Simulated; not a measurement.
# In₂O₃: Seebeck coefficient of electrons by PBEsol and r²SCAN

In₂O₃ in the trigonal space group R3̄c, with a = 5.513 Å and c = 14.535 Å. The same cell, computed in the unnamed code with PBEsol and r²SCAN; rigid bands, constant relaxation time.

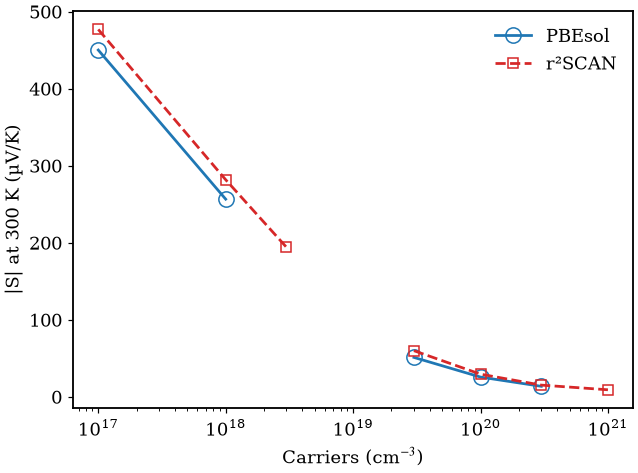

| functional | gap (eV) | |S| at 10²⁰ cm⁻³ (µV/K) |
| --- | --- | --- |
| PBEsol | 1.11 | 26 |
| r²SCAN | 1.79 | 29 |

At 10²⁰ cm⁻³ |S| of electrons runs from 26 µV/K with PBEsol to 29 µV/K with r²SCAN, so the shape of the band edge depends on the functional. Points that the mesh of k-points doesn't resolve are missing. Spin–orbit coupling is left out.

Measured cost of this study's runs, whether or not they are used above (unnamed code, In2O3, 10 atoms, k-mesh 6×6×6, cutoff 600 eV), all on 4 threads of Arm Neoverse V2, shared host:

| run | level | dense mesh | runs | wall time |
| --- | --- | --- | --- | --- |
| SCF | PBEsol | – | 1 | 4.9 s |
| cell relaxation | PBEsol | – | 2 | 13 to 24 s each |
| SCF, dense-mesh levels and bands, from a saved state | PBEsol | 12×12×12 | 1 | 26 s |
| SCF and states at listed k-points, from a saved state | PBEsol | – | 3 | 7.4 to 20 s each |
| SCF | r2SCAN | – | 1 | 9.8 s |
| SCF, dense-mesh levels and bands, from a saved state | r2SCAN | 12×12×12 | 1 | 35 s |
| SCF and states at listed k-points, from a saved state | r2SCAN | – | 3 | 11 to 28 s each |

Each time is that of one step. Some steps read the files of earlier runs, which need not all be listed here.
